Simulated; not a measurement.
# Geometry relaxation of WB (part 1 of 2)

WB (I4₁/amd, 8 atoms in the cell), computed with DFT PBE, scalar-relativistic, plane waves, PAW, no spin polarisation.

The structure derives from an entry of the Crystallography Open Database. Figures and captions count atoms from 1; the log counts them from 0 in places.

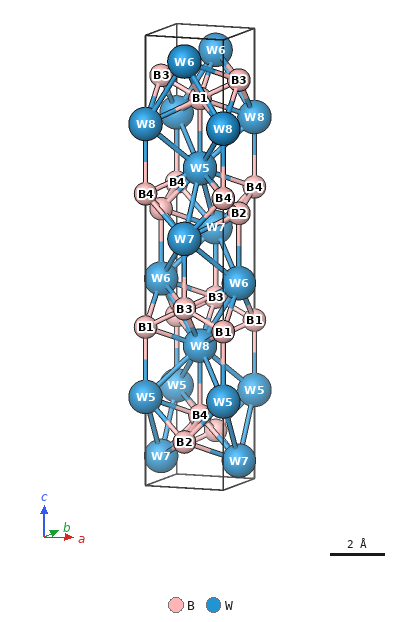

*The structure as given in the input (ball-and-stick view of the cell 2 times as large as that of the calculation, set on its symmetry axes, seen slightly off an axis; atoms are numbered from 1 in the order of the input).*

**Input**
```yaml
crystal:
  lattice:
    - [-1.5575000024, 1.5575000024, 8.465000013]
    - [1.5575000024, -1.5575000024, 8.465000013]
    - [1.5575000024, 1.5575000024, -8.465000013]
  atoms:
    - { symbol: B, position: [0.352, 0.352, 0.0] }
    - { symbol: B, position: [0.102, 0.602, 0.5] }
    - { symbol: B, position: [0.398, 0.898, 0.5] }
    - { symbol: B, position: [0.648, 0.648, 0.0] }
    - { symbol: W, position: [0.197, 0.197, 0.0] }
    - { symbol: W, position: [0.947, 0.447, 0.5] }
    - { symbol: W, position: [0.553, 0.053, 0.5] }
    - { symbol: W, position: [0.803, 0.803, 0.0] }
basis:
  ecutwfc: 420
kpoints:
  mp_grid: { grid: [8, 8, 8] }
hamiltonian:
  xc: pbe
scf:
  occupations: { method: gaussian, width: 0.1 }
output:
  forces: true
  stress: true
  eigenvalues: true
relax:
  adjacent_minimum: "off"
  f_tol: 0.05
  max_steps: 80
  cell: { stress_tol: 0.5 }
```

Launched with:
```bash
dft run input.yaml --threads 4 --pin off --max-ram 10240MiB --backend cpu --events-out ev --progress --plain --runs-dir out
```

**Log**
```
basis.fft_grid_basis auto: the FFT boxes are laid along the combinations [[1, 0, 1], [0, 1, 1], [0, 0, 1]] of the cell's own vectors, 3.115, 3.115 and 8.747 Å long. The dense box has 24×24×60 points. Along the cell's own vectors, as sized, it would have 60×60×60, 6.25 times as many. Of the 16 symmetry operations that the crystal satisfies within crystal.symmetry.tolerance (time reversal apart; of a slab, those that keep its plane) the dense box along the cell's own vectors carries 16, and the one as laid loses 12 of those. basis.fft_grid_basis: typed keeps the cell's own vectors: state it where this run's energies or levels are differenced outside the engine with another run's, or held beside a run that keeps those vectors.
Engine: dft, x86_64-unknown-linux-gnu
Pseudopotentials: kind: paw
Pseudopotential: B, paw, valence charge 3, recommended cutoff 420 eV (normal), B.paw
Pseudopotential: W, paw, valence charge 14, recommended cutoff 420 eV (normal), W.paw
Functional definition: PBE
  parameter kappa = 0.804
  parameter beta = 0.06672455060314922
  exchange = pbe_x(kappa = kappa, mu = beta*pi^2/3)
  correlation = pbe_c(beta = beta)
Crystal: 8 atoms, lattice volume = 82.138 Å³
Basis set: ecut = 420 eV, 1641 PW (Γ), FFT grids on a1+a3, a2+a3, a3, exchange–correlation on 48×48×120 points (8 copies of the dense FFT grid, shifted against one another)
Bands: 42, of which v1, the nominal top of the filled ones, is band 34 counted from 1 (33 counted from 0)
Symmetry: 16 space group operations
Space group: I41/amd (ITA 141), of the structure as read, at distance tolerance 4.3e-5 Å
k-points: 59 of 512
Non-local potential: B, projectors of the file, l = 0: 2, l = 1: 2, l = 2: 1
Non-local potential: W, projectors of the file, l = 0: 3, l = 1: 2, l = 2: 2, l = 3: 1
PAW form: soft (Blöchl's): semilocal exchange-correlation on the pseudo side does not see the compensation charge
PAW one-centre angular grid: B, 110 points (default); XC on 64 Gauss nodes
PAW one-centre angular grid: W, 590 points (default); XC on 64 Gauss nodes
Initial density: superposition of atomic densities (neutral atoms: chi_scale 0, normalization atom), corrected by the library's trained network
Initial wavefunctions: pseudopotential atomic-orbital guess
Functional: x = pbe(κ = 0.804, μ = 0.2195149727645171), c = pbe(β = 0.06672455060314922)
SCF iter   1: F=—  HF=-42165.381869 eV  |F-HF|=—  |Δ(HF+E_count)|=         —  Δρ=2.60e-3  dr2=2.16e-3  ethr=1.77e-3  ⟨swp⟩=5.8  Hψ=9999  notcnv=0
preconditioner: auto → Kerker (q_TF=auto, 2.644 Å⁻¹)  [metal: Δε(μ)=0.022 eV  Ē_g=7.660 eV  σ=0.100 eV  W_gap=0.12  n_scr=22 (ndim 8)  ℏωp=24.6 eV  f_vac=0.000  D(μ)=2.10/eV (n_scr^D=12)]
SCF iter   2: F=—  HF=-42165.382257 eV  |F-HF|=—  |Δ(HF+E_count)|=   3.89e-4  Δρ=1.48e-3  dr2=7.10e-4  ethr=3.18e-6  ⟨swp⟩=2.0  Hψ=4908  notcnv=0
SCF iter   3: F=—  HF=-42165.382676 eV  |F-HF|=—  |Δ(HF+E_count)|=   4.18e-4  Δρ=1.53e-4  dr2=8.87e-6  ethr=1.04e-6  ⟨swp⟩=2.8  Hψ=4057  notcnv=0
SCF iter   4: F=—  HF=-42165.382681 eV  |F-HF|=—  |Δ(HF+E_count)|=   5.77e-6  Δρ=3.24e-5  dr2=4.72e-7  ethr=1.30e-8  ⟨swp⟩=1.4  Hψ=2804  notcnv=0
iter 5 did not close the SCF: its close was put off for the readings that it lacked (scf_convergence_deferred on its scf_iter line)
SCF iter   5: F=-42165.382682 eV  HF=-42165.382682 eV  |F-HF|=4.96e-9  |Δ(HF+E_count)|=   9.70e-8  Δρ=5.51e-6  dr2=1.86e-8  ethr=6.94e-10  ⟨swp⟩=1.9  Hψ=2991  notcnv=0
SCF iter   6: F=-42165.382682 eV  HF=-42165.382682 eV  |F-HF|=4.29e-10  |Δ(HF+E_count)|=  5.75e-10  Δρ=8.40e-7  dr2=6.55e-10  ethr=2.73e-11  ⟨swp⟩=6.6  Hψ=8875  notcnv=0
SCF 1 converged in 6 iterations: F = -42165.382682 eV  dr2 = 6.55e-10
  greatest PAW one-centre occupation: 1.000 electrons in one spin orbital (limit 2), on the W atom at site 7 (counted from 0), in its partial waves of l = 0
relax step   1: F+E_penalty+E_count = -42165.38268158 eV  Δ(F+E_penalty+E_count) = +0.000e0 eV  max|allowed force component| = 2.017e0 eV/Å  Δτ_max = 0.0000 Å  P = +11.015 GPa  Ω = 82.138 Å³  (6 SCF iters, dr2 threshold 1.00e-7 eV, accepted)
Crystal: 8 atoms, lattice volume = 84.815 Å³
Basis set: ecut = 420 eV, 1665 PW (Γ), FFT grids on a1+a3, a2+a3, a3, exchange–correlation on 48×48×120 points (8 copies of the dense FFT grid, shifted against one another)
Initial density: handed on by an earlier stage of this run
Initial wavefunctions: those handed on with the density
iter 1 solved again at ethr=2.34e-4 eV; its pass at ethr=3.10e-3 eV (dr2=1.59e-1 eV) is discarded
SCF iter   1: F=—  HF=-42165.750618 eV  |F-HF|=—  |Δ(HF+E_count)|=         —  Δρ=9.48e-3  dr2=1.60e-1  ethr=2.34e-4  ⟨swp⟩=1.0  Hψ=12902  notcnv=0
preconditioner: auto → Kerker (q_TF=auto, 2.630 Å⁻¹)  [metal: Δε(μ)=0.023 eV  Ē_g=7.401 eV  σ=0.100 eV  W_gap=0.13  n_scr=22 (ndim 8)  ℏωp=24.2 eV  f_vac=0.000  D(μ)=2.06/eV (n_scr^D=12)]
SCF iter   2: F=—  HF=-42165.721218 eV  |F-HF|=—  |Δ(HF+E_count)|=   2.94e-2  Δρ=5.49e-3  dr2=5.52e-2  ethr=2.34e-4  ⟨swp⟩=1.2  Hψ=2491  notcnv=0
SCF iter   3: F=—  HF=-42165.704817 eV  |F-HF|=—  |Δ(HF+E_count)|=   1.64e-2  Δρ=6.18e-4  dr2=5.78e-4  ethr=8.11e-5  ⟨swp⟩=2.0  Hψ=3520  notcnv=0
SCF iter   4: F=—  HF=-42165.704677 eV  |F-HF|=—  |Δ(HF+E_count)|=   1.40e-4  Δρ=1.15e-4  dr2=7.72e-6  ethr=8.50e-7  ⟨swp⟩=2.0  Hψ=3552  notcnv=0
iter 5 did not close the SCF: its close was put off for the readings that it lacked (scf_convergence_deferred on its scf_iter line)
SCF iter   5: F=-42165.704677 eV  HF=-42165.704677 eV  |F-HF|=2.11e-7  |Δ(HF+E_count)|=   1.36e-7  Δρ=1.96e-5  dr2=3.83e-7  ethr=1.13e-8  ⟨swp⟩=2.0  Hψ=3674  notcnv=0
SCF iter   6: F=-42165.704677 eV  HF=-42165.704677 eV  |F-HF|=7.28e-10  |Δ(HF+E_count)|=   4.63e-8  Δρ=2.36e-6  dr2=3.38e-9  ethr=5.64e-10  ⟨swp⟩=4.2  Hψ=9972  notcnv=0
SCF 2 converged in 6 iterations: F = -42165.704677 eV  dr2 = 3.38e-9
relax step   2: F+E_penalty+E_count = -42165.70467717 eV  Δ(F+E_penalty+E_count) = -3.220e-1 eV  max|allowed force component| = 1.139e0 eV/Å  Δτ_max = 0.0399 Å  P = -1.725 GPa  Ω = 84.815 Å³  energy of the carried Pulay correction = -2.988e-3 eV  (6 SCF iters, dr2 threshold 8.00e-7 eV, accepted)
Crystal: 8 atoms, lattice volume = 84.039 Å³
iter 1 solved again at ethr=1.96e-4 eV; its pass at ethr=3.10e-3 eV (dr2=1.34e-1 eV) is discarded
SCF iter   1: F=—  HF=-42165.964106 eV  |F-HF|=—  |Δ(HF+E_count)|=         —  Δρ=9.62e-3  dr2=1.34e-1  ethr=1.96e-4  ⟨swp⟩=1.0  Hψ=11928  notcnv=0
preconditioner: auto → Kerker (q_TF=auto, 2.634 Å⁻¹)  [metal: Δε(μ)=0.020 eV  Ē_g=7.450 eV  σ=0.100 eV  W_gap=0.11  n_scr=22 (ndim 8)  ℏωp=24.3 eV  f_vac=0.000  D(μ)=2.65/eV (n_scr^D=22)]
SCF iter   2: F=—  HF=-42165.938355 eV  |F-HF|=—  |Δ(HF+E_count)|=   2.58e-2  Δρ=5.84e-3  dr2=5.06e-2  ethr=1.96e-4  ⟨swp⟩=1.0  Hψ=2479  notcnv=0
SCF iter   3: F=—  HF=-42165.920904 eV  |F-HF|=—  |Δ(HF+E_count)|=   1.75e-2  Δρ=5.26e-4  dr2=3.50e-4  ethr=7.45e-5  ⟨swp⟩=2.0  Hψ=3531  notcnv=0
SCF iter   4: F=—  HF=-42165.920851 eV  |F-HF|=—  |Δ(HF+E_count)|=   5.30e-5  Δρ=1.34e-4  dr2=9.38e-6  ethr=5.14e-7  ⟨swp⟩=2.0  Hψ=3553  notcnv=0
iter 5 did not close the SCF: its close was put off for the readings that it lacked (scf_convergence_deferred on its scf_iter line)
SCF iter   5: F=-42165.920850 eV  HF=-42165.920850 eV  |F-HF|=2.27e-7  |Δ(HF+E_count)|=   7.23e-7  Δρ=1.76e-5  dr2=3.63e-7  ethr=1.38e-8  ⟨swp⟩=2.0  Hψ=3585  notcnv=0
SCF iter   6: F=-42165.920850 eV  HF=-42165.920850 eV  |F-HF|=1.07e-9  |Δ(HF+E_count)|=   4.59e-8  Δρ=2.09e-6  dr2=3.14e-9  ethr=5.34e-10  ⟨swp⟩=3.9  Hψ=10021  notcnv=0
SCF 3 converged in 6 iterations: F = -42165.920850 eV  dr2 = 3.14e-9
relax step   3: F+E_penalty+E_count = -42165.92084988 eV  Δ(F+E_penalty+E_count) = -2.162e-1 eV  max|allowed force component| = 3.128e-1 eV/Å  Δτ_max = 0.0667 Å  P = -0.521 GPa  Ω = 84.039 Å³  energy of the carried Pulay correction = -2.132e-3 eV  (6 SCF iters, dr2 threshold 8.00e-7 eV, accepted)
Crystal: 8 atoms, lattice volume = 83.893 Å³
Basis set: ecut = 420 eV, 1657 PW (Γ), FFT grids on a1+a3, a2+a3, a3, exchange–correlation on 48×48×120 points (8 copies of the dense FFT grid, shifted against one another)
iter 1 solved again at ethr=2.44e-5 eV; its pass at ethr=3.10e-3 eV (dr2=1.66e-2 eV) is discarded
SCF iter   1: F=—  HF=-42165.945847 eV  |F-HF|=—  |Δ(HF+E_count)|=         —  Δρ=4.61e-3  dr2=1.69e-2  ethr=2.44e-5  ⟨swp⟩=1.4  Hψ=11917  notcnv=0
preconditioner: auto → Kerker (q_TF=auto, 2.634 Å⁻¹)  [metal: Δε(μ)=0.028 eV  Ē_g=7.471 eV  σ=0.100 eV  W_gap=0.16  n_scr=22 (ndim 8)  ℏωp=24.3 eV  f_vac=0.000  D(μ)=2.18/eV (n_scr^D=12)]
SCF iter   2: F=—  HF=-42165.942154 eV  |F-HF|=—  |Δ(HF+E_count)|=   3.69e-3  Δρ=2.73e-3  dr2=6.13e-3  ethr=2.44e-5  ⟨swp⟩=1.0  Hψ=2478  notcnv=0
SCF iter   3: F=—  HF=-42165.939845 eV  |F-HF|=—  |Δ(HF+E_count)|=   2.31e-3  Δρ=2.63e-4  dr2=4.52e-5  ethr=9.02e-6  ⟨swp⟩=2.0  Hψ=3467  notcnv=0
SCF iter   4: F=—  HF=-42165.939855 eV  |F-HF|=—  |Δ(HF+E_count)|=   1.02e-5  Δρ=5.79e-5  dr2=1.64e-6  ethr=6.65e-8  ⟨swp⟩=2.0  Hψ=3550  notcnv=0
SCF iter   5: F=-42165.939855 eV  HF=-42165.939855 eV  |F-HF|=1.95e-8  |Δ(HF+E_count)|=   2.71e-9  Δρ=9.04e-6  dr2=5.32e-8  ethr=1.18e-9  ⟨swp⟩=6.1  Hψ=9617  notcnv=0
SCF 4 converged in 5 iterations: F = -42165.939855 eV  dr2 = 5.32e-8
relax step   4: F+E_penalty+E_count = -42165.93985523 eV  Δ(F+E_penalty+E_count) = -1.901e-2 eV  max|allowed force component| = 1.948e-1 eV/Å  Δτ_max = 0.0323 Å  P = +0.128 GPa  Ω = 83.893 Å³  energy of the carried Pulay correction = -1.969e-3 eV  (5 SCF iters, dr2 threshold 8.00e-7 eV, accepted)
Crystal: 8 atoms, lattice volume = 83.863 Å³
iter 1 solved again at ethr=2.49e-6 eV; its pass at ethr=3.10e-3 eV (dr2=1.69e-3 eV) is discarded
SCF iter   1: F=—  HF=-42165.945570 eV  |F-HF|=—  |Δ(HF+E_count)|=         —  Δρ=1.22e-3  dr2=1.70e-3  ethr=2.49e-6  ⟨swp⟩=1.9  Hψ=11704  notcnv=0
preconditioner: auto → Kerker (q_TF=auto, 2.635 Å⁻¹)  [metal: Δε(μ)=0.018 eV  Ē_g=7.475 eV  σ=0.100 eV  W_gap=0.10  n_scr=22 (ndim 8)  ℏωp=24.3 eV  f_vac=0.000  D(μ)=2.31/eV (n_scr^D=14)]
SCF iter   2: F=—  HF=-42165.945251 eV  |F-HF|=—  |Δ(HF+E_count)|=   3.18e-4  Δρ=7.08e-4  dr2=6.15e-4  ethr=2.49e-6  ⟨swp⟩=1.2  Hψ=2494  notcnv=0
SCF iter   3: F=—  HF=-42165.945078 eV  |F-HF|=—  |Δ(HF+E_count)|=   1.73e-4  Δρ=9.98e-5  dr2=1.51e-5  ethr=9.05e-7  ⟨swp⟩=2.0  Hψ=3408  notcnv=0
SCF iter   4: F=-42165.945073 eV  HF=-42165.945074 eV  |F-HF|=1.56e-7  |Δ(HF+E_count)|=   4.57e-6  Δρ=2.49e-5  dr2=3.61e-7  ethr=1.18e-9  ⟨swp⟩=5.3  Hψ=11666  notcnv=0
SCF 5 converged in 4 iterations: F = -42165.945073 eV  dr2 = 3.61e-7
relax step   5: F+E_penalty+E_count = -42165.94507348 eV  Δ(F+E_penalty+E_count) = -5.218e-3 eV  max|allowed force component| = 7.778e-3 eV/Å  Δτ_max = 0.0049 Å  P = +0.081 GPa  Ω = 83.863 Å³  energy of the carried Pulay correction = -1.936e-3 eV  (4 SCF iters, dr2 threshold 8.00e-7 eV, accepted)
Initial wavefunctions: pseudopotential atomic-orbital guess (no wavefunctions were taken with the density)
iter 1 solved again at ethr=6.73e-9 eV; its pass at ethr=3.10e-3 eV (dr2=4.58e-6 eV) is discarded
SCF iter   1: F=—  HF=-42165.946887 eV  |F-HF|=—  |Δ(HF+E_count)|=         —  Δρ=1.49e-4  dr2=1.13e-6  ethr=6.73e-9  ⟨swp⟩=4.2  Hψ=17923  notcnv=0
preconditioner: auto → Kerker (q_TF=auto, 2.635 Å⁻¹)  [metal: Δε(μ)=0.015 eV  Ē_g=7.478 eV  σ=0.100 eV  W_gap=0.08  n_scr=22 (ndim 8)  ℏωp=24.3 eV  f_vac=0.000  D(μ)=2.31/eV (n_scr^D=14)]
SCF iter   2: F=—  HF=-42165.946924 eV  |F-HF|=—  |Δ(HF+E_count)|=   3.65e-5  Δρ=7.72e-5  dr2=3.38e-7  ethr=1.66e-9  ⟨swp⟩=1.0  Hψ=2478  notcnv=0
SCF iter   3: F=—  HF=-42165.946929 eV  |F-HF|=—  |Δ(HF+E_count)|=   5.30e-6  Δρ=3.39e-6  dr2=1.02e-8  ethr=4.97e-10  ⟨swp⟩=2.0  Hψ=4208  notcnv=0
SCF iter   4: F=-42165.946929 eV  HF=-42165.946929 eV  |F-HF|=6.26e-10  |Δ(HF+E_count)|=   2.94e-9  Δρ=1.38e-6  dr2=9.64e-10  ethr=1.18e-11  ⟨swp⟩=5.7  Hψ=8591  notcnv=0
SCF 6 converged in 4 iterations: F = -42165.946929 eV  dr2 = 9.64e-10
relax step   6: F+E_penalty+E_count = -42165.94692931 eV  Δ(F+E_penalty+E_count) = -1.856e-3 eV  max|allowed force component| = 7.504e-3 eV/Å  Δτ_max = 0.0000 Å  P = +0.080 GPa  Ω = 83.863 Å³  stress off target by 9.24e-2 GPa  SCF on the basis re-selected at this cell (its energy is not comparable with the rows above)  (4 SCF iters)
```

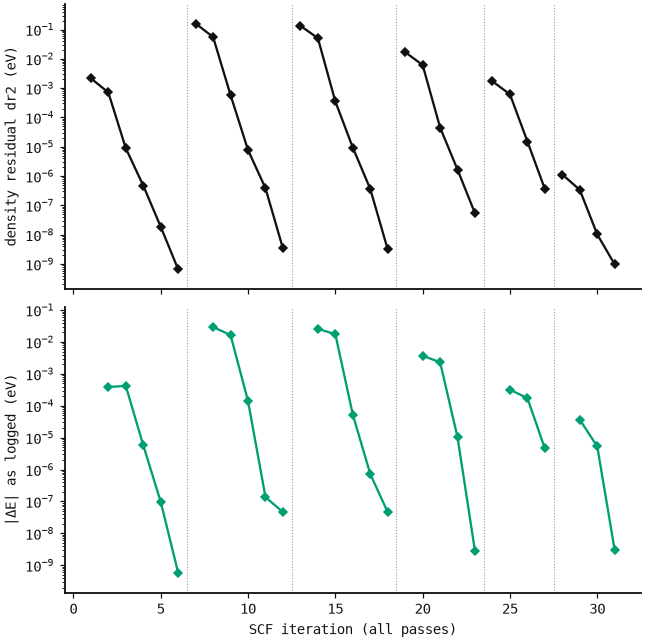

*Convergence of the self-consistent field: density residual dr2 and size of the energy change against the SCF iteration. The dotted lines part the SCF passes of the relaxation: geometry steps, rejected trials and re-solves on a re-selected basis.*

The 6 passes take 4 to 6 iterations each, 31 in all.

Time and hardware: the PBE cell relaxation behind this (8 atoms in its input) needed 13 s (wall time) on 4 threads of AMD EPYC 7B13 (Zen 3), with a peak memory of 0.59 GiB. The host was shared, and the program was a development build.
